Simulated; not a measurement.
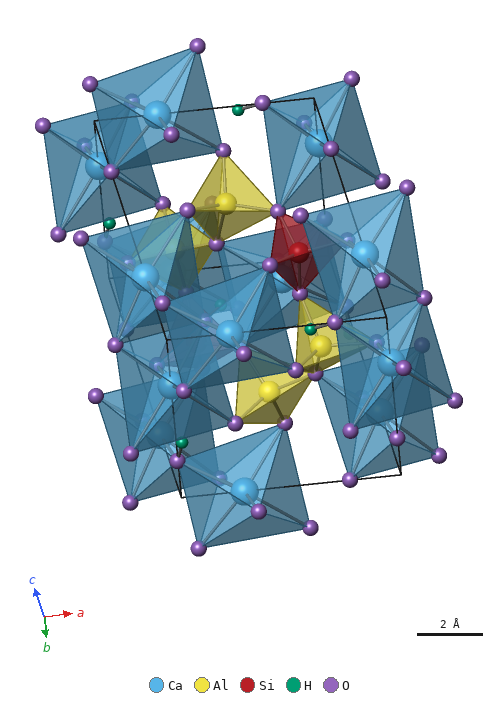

**Figure 1.** The structure as given in the input (polyhedral view of the cell of the calculation, seen at an oblique angle; polyhedra are completed across the faces of the cell).

**Ca2Al2SiH2O8: field-gradient calculation (part 1 of 2)**

The run: field-gradient calculation of Ca2Al2SiH2O8 (30 atoms in the cell). Method and program: DFT, PBE, plane waves, PAW, no spin polarisation.

The structure derives from a Materials Project entry.

## The input
```yaml
crystal:
  lattice:
    - [-4.42033519, 4.42033519, 4.38713195]
    - [4.42033519, -4.42033519, 4.38713195]
    - [4.42033519, 4.42033519, -4.38713195]
  atoms:
    - { symbol: Ca, position: [0.71248152, 0.71248152, 0.71565659] }
    - { symbol: Ca, position: [0.99682493, 0.99682493, 0.28434341] }
    - { symbol: Ca, position: [0.28751848, 0.00317507, 0.0] }
    - { symbol: Ca, position: [0.00317507, 0.28751848, 0.0] }
    - { symbol: Al, position: [0.75275438, 0.5, 0.25275438] }
    - { symbol: Al, position: [0.5, 0.24724562, 0.74724562] }
    - { symbol: Al, position: [0.5, 0.75275438, 0.25275438] }
    - { symbol: Al, position: [0.24724562, 0.5, 0.74724562] }
    - { symbol: Si, position: [0.25, 0.75, 0.5] }
    - { symbol: Si, position: [0.75, 0.25, 0.5] }
    - { symbol: H, position: [0.34612043, 0.34612043, 0.37241013] }
    - { symbol: H, position: [0.9737103, 0.9737103, 0.62758987] }
    - { symbol: H, position: [0.65387957, 0.0262897, 0.0] }
    - { symbol: H, position: [0.0262897, 0.65387957, 0.0] }
    - { symbol: O, position: [0.43118063, 0.43118063, 0.70509542] }
    - { symbol: O, position: [0.43408604, 0.72570271, 0.44813555] }
    - { symbol: O, position: [0.72570271, 0.43408604, 0.44813555] }
    - { symbol: O, position: [0.72608521, 0.72608521, 0.29490458] }
    - { symbol: O, position: [0.27756716, 0.98595049, 0.55186445] }
    - { symbol: O, position: [0.98595049, 0.27756716, 0.55186445] }
    - { symbol: O, position: [0.56881937, 0.27391479, 0.0] }
    - { symbol: O, position: [0.56591396, 0.01404951, 0.29161667] }
    - { symbol: O, position: [0.27429729, 0.72243284, 0.70838333] }
    - { symbol: O, position: [0.27391479, 0.56881937, 0.0] }
    - { symbol: O, position: [0.72243284, 0.27429729, 0.70838333] }
    - { symbol: O, position: [0.01404951, 0.56591396, 0.29161667] }
    - { symbol: O, position: [0.23281529, 0.23281529, 0.23051537] }
    - { symbol: O, position: [0.00229992, 0.00229992, 0.76948463] }
    - { symbol: O, position: [0.76718471, 0.99770008, 0.0] }
    - { symbol: O, position: [0.99770008, 0.76718471, 0.0] }
kpoints:
  mp_grid: { grid: [5, 5, 5] }
scf:
  occupations: { method: fermi_dirac, width: 0.02 }
hamiltonian:
  xc: pbe
  pseudopotentials: { kind: paw }
output:
  forces: true
  stress: true
  populations: true
  efg:
    quadrupole_moments_barn: { Ca: -0.0408, Al: 0.1466, H: 0.00285783, O: -0.02558 }
    contact_densities: true
```

Launched with:
```bash
dft run input.yaml --threads 1 --pin off --max-ram 2560MiB --backend cpu --events-out ev --progress --plain --runs-dir out
```

## What the program printed
```
Engine: dft, x86_64-unknown-linux-gnu
Pseudopotentials: kind: paw
Pseudopotential: Ca, paw, valence charge 10, recommended cutoff 420 eV (normal), Ca.paw
Pseudopotential: Al, paw, valence charge 3, recommended cutoff 420 eV (normal), Al.paw
Pseudopotential: Si, paw, valence charge 4, recommended cutoff 420 eV (normal), Si.paw
Pseudopotential: H, paw, valence charge 1, recommended cutoff 420 eV (normal), H.paw
Pseudopotential: O, paw, valence charge 6, recommended cutoff 420 eV (normal), O.paw
Functional definition: PBE
  parameter kappa = 0.804
  parameter beta = 0.06672455060314922
  exchange = pbe_x(kappa = kappa, mu = beta*pi^2/3)
  correlation = pbe_c(beta = beta)
Crystal: 30 atoms, lattice volume = 342.887 Å³
Basis set: ecut = 420 eV, 6691 PW (Γ), exchange–correlation on 108×108×108 points (8 copies of the dense FFT grid, shifted against one another)
Bands: 110, of which v1, the nominal top of the filled ones, is band 80 counted from 1 (79 counted from 0)
Symmetry: 8 space group operations
Space group: I-42m (ITA 121), of the structure as read, at distance tolerance 7.0e-5 Å
k-points: 18 of 125 (time reversal used)
Non-local potential: Ca, projectors of the file, l = 0: 3, l = 1: 2, l = 2: 2
Non-local potential: Al, projectors of the file, l = 0: 2, l = 1: 2, l = 2: 1
Non-local potential: Si, projectors of the file, l = 0: 2, l = 1: 2, l = 2: 2
Non-local potential: H, projectors of the file, l = 0: 2, l = 1: 1
Non-local potential: O, projectors of the file, l = 0: 2, l = 1: 2, l = 2: 1
PAW form: soft (Blöchl's): semilocal exchange-correlation on the pseudo side does not see the compensation charge
PAW one-centre angular grid: Ca, 110 points (default); XC on 64 Gauss nodes
PAW one-centre angular grid: Al, 110 points (default); XC on 64 Gauss nodes
PAW one-centre angular grid: Si, 110 points (default); XC on 64 Gauss nodes
PAW one-centre angular grid: H, 110 points (default); XC on 64 Gauss nodes
PAW one-centre angular grid: O, 110 points (default); XC on 64 Gauss nodes
Initial density: superposition of atomic densities (neutral atoms: chi_scale 0, normalization atom), corrected by the library's trained network
Initial wavefunctions: pseudopotential atomic-orbital guess
Functional: x = pbe(κ = 0.804, μ = 0.2195149727645171), c = pbe(β = 0.06672455060314922)
SCF iter   1: F=—  HF=-19871.587515 eV  |F-HF|=—  |Δ(HF+E_count)|=         —  Δρ=2.03e-3  dr2=1.50e-2  ethr=1.77e-3  ⟨swp⟩=7.3  Hψ=9606  notcnv=0  defer=248
preconditioner: auto → Resta (q_TF=auto, 2.403 Å⁻¹)  ε∞=3.3  [insulator: Δε(μ)=4.773 eV  Ē_g=16.367 eV  σ=0.020 eV  W_gap=1.00  n_scr=78 (ndim 8)  ℏωp=24.7 eV  f_vac=0.020  D(μ)=0.00/eV (n_scr^D=0)  ε∞_Penn≈3.3]
SCF iter   2: F=—  HF=-19871.584804 eV  |F-HF|=—  |Δ(HF+E_count)|=   2.71e-3  Δρ=8.64e-4  dr2=1.98e-3  ethr=9.36e-6  ⟨swp⟩=3.0  Hψ=4224  notcnv=0  defer=436
SCF iter   3: F=—  HF=-19871.585131 eV  |F-HF|=—  |Δ(HF+E_count)|=   3.27e-4  Δρ=3.88e-4  dr2=5.86e-4  ethr=1.24e-6  ⟨swp⟩=2.0  Hψ=2295  notcnv=0  defer=436
SCF iter   4: F=—  HF=-19871.585227 eV  |F-HF|=—  |Δ(HF+E_count)|=   9.59e-5  Δρ=1.13e-4  dr2=5.64e-5  ethr=3.66e-7  ⟨swp⟩=2.0  Hψ=2408  notcnv=0  defer=436
SCF iter   5: F=—  HF=-19871.585080 eV  |F-HF|=—  |Δ(HF+E_count)|=   1.47e-4  Δρ=5.35e-5  dr2=7.61e-6  ethr=3.53e-8  ⟨swp⟩=2.9  Hψ=3570  notcnv=0  defer=436
SCF iter   6: F=—  HF=-19871.585084 eV  |F-HF|=—  |Δ(HF+E_count)|=   3.32e-6  Δρ=3.07e-5  dr2=2.52e-6  ethr=4.76e-9  ⟨swp⟩=2.1  Hψ=2552  notcnv=0  defer=436
SCF iter   7: F=—  HF=-19871.585083 eV  |F-HF|=—  |Δ(HF+E_count)|=   4.26e-7  Δρ=6.61e-6  dr2=1.06e-7  ethr=1.58e-9  ⟨swp⟩=2.0  Hψ=2541  notcnv=0  defer=436
SCF iter   8: F=-19871.585083 eV  HF=-19871.585083 eV  |F-HF|=6.47e-9  |Δ(HF+E_count)|=   6.17e-8  Δρ=3.55e-6  dr2=3.87e-8  ethr=6.25e-11  ⟨swp⟩=15.8  Hψ=11274  notcnv=0
SCF 1 converged in 8 iterations: F = -19871.585083 eV  dr2 = 3.87e-8
  greatest PAW one-centre occupation: 0.995 electrons in one spin orbital (limit 2), on the Ca atom at site 3 (counted from 0), in its partial waves of l = 0
```

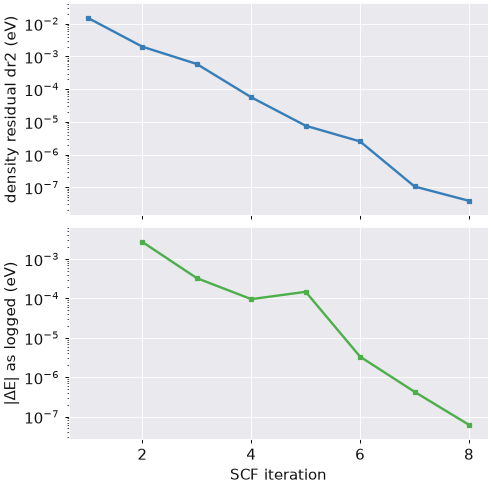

**Figure 2.** Convergence of the self-consistent field: density residual dr2 and size of the energy change against the SCF iteration. The residual falls at every step.

```
SCF converged after 8 iterations
Free energy (F): -19871.585083 eV
Harris-Foulkes:  -19871.585083 eV  (|F-HF|=6.47e-9)
Internal energy: -19871.585083 eV  (E = F + TS)
E sigma→0 (E₀):  -19871.585083 eV
Fermi energy:    6.824949 eV
--- Per-component energies (eV) ---
  E_band       = -813.644365
  E_kinetic    = 4212.201546
  E_local      = -9464.331699  (includes V_loc(G=0)·N_el)
  E_nonlocal   = 1118.728067
  E_hartree    = 3328.627163
  E_xc         = -2054.492415
  E_vxc        = -2472.429397  (∫ρ·V_xc dr)
  E_paw        = -8871.702573  (= ΣΔE_a)
  E_vpaw       = -865.102379  (= ΣTr[D̂ρ^β])
  E_aug_tail   = 0.035389  (compensation charges beyond the density's cutoff)
  E_ewald      = -8140.650561
  E_smearing   = -0.000000  (= −TS)
  E_closure    = -0.000000  (closes the sum)
  Σ components = -19871.585083   (vs F -19871.585083, Δ=0.00e0)
--- Forces (eV/Å), atoms counted from 1 ---
  atom   1  Ca     0.06496313     0.06496313     0.03197545
  atom   2  Ca    -0.06496313    -0.06496313     0.03197545
  atom   3  Ca     0.06496313    -0.06496313    -0.03197545
  atom   4  Ca    -0.06496313     0.06496313    -0.03197545
  atom   5  Al    -0.00000000     0.00075323     0.00000000
  atom   6  Al    -0.00075323     0.00000000    -0.00000000
  atom   7  Al     0.00075323     0.00000000     0.00000000
  atom   8  Al    -0.00000000    -0.00075323    -0.00000000
  atom   9  Si    -0.00000000     0.00000000     0.00000000
  atom  10  Si     0.00000000    -0.00000000     0.00000000
  atom  11  H      0.16197959     0.16197959     0.08866941
  atom  12  H     -0.16197959    -0.16197959     0.08866941
  atom  13  H      0.16197959    -0.16197959    -0.08866941
  atom  14  H     -0.16197959     0.16197959    -0.08866941
  atom  15  O     -0.05487136    -0.05487136     0.22492307
  atom  16  O     -0.12207200     0.26969362     0.01298801
  atom  17  O      0.26969362    -0.12207200     0.01298801
  atom  18  O      0.05487136     0.05487136     0.22492307
  atom  19  O      0.12207200    -0.26969362     0.01298801
  atom  20  O     -0.26969362     0.12207200     0.01298801
  atom  21  O     -0.05487136     0.05487136    -0.22492307
  atom  22  O     -0.12207200    -0.26969362    -0.01298801
  atom  23  O      0.26969362     0.12207200    -0.01298801
  atom  24  O      0.05487136    -0.05487136    -0.22492307
  atom  25  O      0.12207200     0.26969362    -0.01298801
  atom  26  O     -0.26969362    -0.12207200    -0.01298801
  atom  27  O     -0.20097294    -0.20097294    -0.11655200
  atom  28  O      0.20097294     0.20097294    -0.11655200
  atom  29  O     -0.20097294     0.20097294     0.11655200
  atom  30  O      0.20097294    -0.20097294     0.11655200
  max |Σ_I F_I| component: 9.71e-17 eV/Å
--- Stress (GPa, compression-positive) ---
        4.097780      -0.000000       0.000000
        0.000000       4.097780       0.000000
        0.000000      -0.000000       4.008200
  P = ⅓ Tr σ = 4.0679 GPa (40.679 kbar)
--- PAW observables at the nuclei: V_zz in 10²¹ V/m², potentials from the cell's mean, atoms counted from 1 ---
  atom   1  Ca V_zz =    -1.632989   η = 0.2921   by run symmetry: allowed   C_q = +1.6110 MHz
            electrostatic potential = -2214.373863 V   contact ρ = 41253.365453 e/Å³
  atom   2  Ca V_zz =    -1.632989   η = 0.2921   by run symmetry: allowed   C_q = +1.6110 MHz
            electrostatic potential = -2214.373863 V   contact ρ = 41253.365453 e/Å³
  atom   3  Ca V_zz =    -1.632989   η = 0.2921   by run symmetry: allowed   C_q = +1.6110 MHz
            electrostatic potential = -2214.373863 V   contact ρ = 41253.365453 e/Å³
  atom   4  Ca V_zz =    -1.632989   η = 0.2921   by run symmetry: allowed   C_q = +1.6110 MHz
            electrostatic potential = -2214.373863 V   contact ρ = 41253.365453 e/Å³
  atom   5  Al V_zz =    -1.287096   η = 0.9044   by run symmetry: allowed   C_q = -4.5625 MHz
            electrostatic potential = -1228.171337 V   contact ρ = 10080.114387 e/Å³
  atom   6  Al V_zz =    -1.287096   η = 0.9044   by run symmetry: allowed   C_q = -4.5625 MHz
            electrostatic potential = -1228.171337 V   contact ρ = 10080.114387 e/Å³
  atom   7  Al V_zz =    -1.287096   η = 0.9044   by run symmetry: allowed   C_q = -4.5625 MHz
            electrostatic potential = -1228.171337 V   contact ρ = 10080.114387 e/Å³
  atom   8  Al V_zz =    -1.287096   η = 0.9044   by run symmetry: allowed   C_q = -4.5625 MHz
            electrostatic potential = -1228.171337 V   contact ρ = 10080.114387 e/Å³
  atom   9  Si V_zz =    -0.327324   η = 0.0000   by run symmetry: allowed
            electrostatic potential = -1356.871005 V   contact ρ = 12802.483322 e/Å³
  atom  10  Si V_zz =    -0.327324   η = 0.0000   by run symmetry: allowed
            electrostatic potential = -1356.871005 V   contact ρ = 12802.483322 e/Å³
  atom  11  H  V_zz =    +4.631441   η = 0.0016   by run symmetry: allowed   C_q = +0.3200 MHz
            electrostatic potential = -39.587817 V   contact ρ = 3.127734 e/Å³
  atom  12  H  V_zz =    +4.631441   η = 0.0016   by run symmetry: allowed   C_q = +0.3200 MHz
            electrostatic potential = -39.587817 V   contact ρ = 3.127734 e/Å³
  atom  13  H  V_zz =    +4.631441   η = 0.0016   by run symmetry: allowed   C_q = +0.3200 MHz
            electrostatic potential = -39.587817 V   contact ρ = 3.127734 e/Å³
  atom  14  H  V_zz =    +4.631441   η = 0.0016   by run symmetry: allowed   C_q = +0.3200 MHz
            electrostatic potential = -39.587817 V   contact ρ = 3.127734 e/Å³
  atom  15  O  V_zz =    +3.130922   η = 0.7636   by run symmetry: allowed   C_q = -1.9365 MHz
            electrostatic potential = -621.486853 V   contact ρ = 2154.690442 e/Å³
  atom  16  O  V_zz =    +5.849529   η = 0.5725   by run symmetry: allowed   C_q = -3.6181 MHz
            electrostatic potential = -620.922688 V   contact ρ = 2154.522114 e/Å³
  atom  17  O  V_zz =    +5.849529   η = 0.5725   by run symmetry: allowed   C_q = -3.6181 MHz
            electrostatic potential = -620.922688 V   contact ρ = 2154.522114 e/Å³
  atom  18  O  V_zz =    +3.130922   η = 0.7636   by run symmetry: allowed   C_q = -1.9365 MHz
            electrostatic potential = -621.486853 V   contact ρ = 2154.690442 e/Å³
  atom  19  O  V_zz =    +5.849529   η = 0.5725   by run symmetry: allowed   C_q = -3.6181 MHz
            electrostatic potential = -620.922688 V   contact ρ = 2154.522114 e/Å³
  atom  20  O  V_zz =    +5.849529   η = 0.5725   by run symmetry: allowed   C_q = -3.6181 MHz
            electrostatic potential = -620.922688 V   contact ρ = 2154.522114 e/Å³
  atom  21  O  V_zz =    +3.130922   η = 0.7636   by run symmetry: allowed   C_q = -1.9365 MHz
            electrostatic potential = -621.486853 V   contact ρ = 2154.690442 e/Å³
  atom  22  O  V_zz =    +5.849529   η = 0.5725   by run symmetry: allowed   C_q = -3.6181 MHz
            electrostatic potential = -620.922688 V   contact ρ = 2154.522114 e/Å³
  atom  23  O  V_zz =    +5.849529   η = 0.5725   by run symmetry: allowed   C_q = -3.6181 MHz
            electrostatic potential = -620.922688 V   contact ρ = 2154.522114 e/Å³
  atom  24  O  V_zz =    +3.130922   η = 0.7636   by run symmetry: allowed   C_q = -1.9365 MHz
            electrostatic potential = -621.486853 V   contact ρ = 2154.690442 e/Å³
  atom  25  O  V_zz =    +5.849529   η = 0.5725   by run symmetry: allowed   C_q = -3.6181 MHz
```

Run time: the run behind this (30 atoms in its input) took 68 s (wall time) on one thread of Intel Xeon Platinum 8488C (Sapphire Rapids). The host was shared, and the program was a development build.
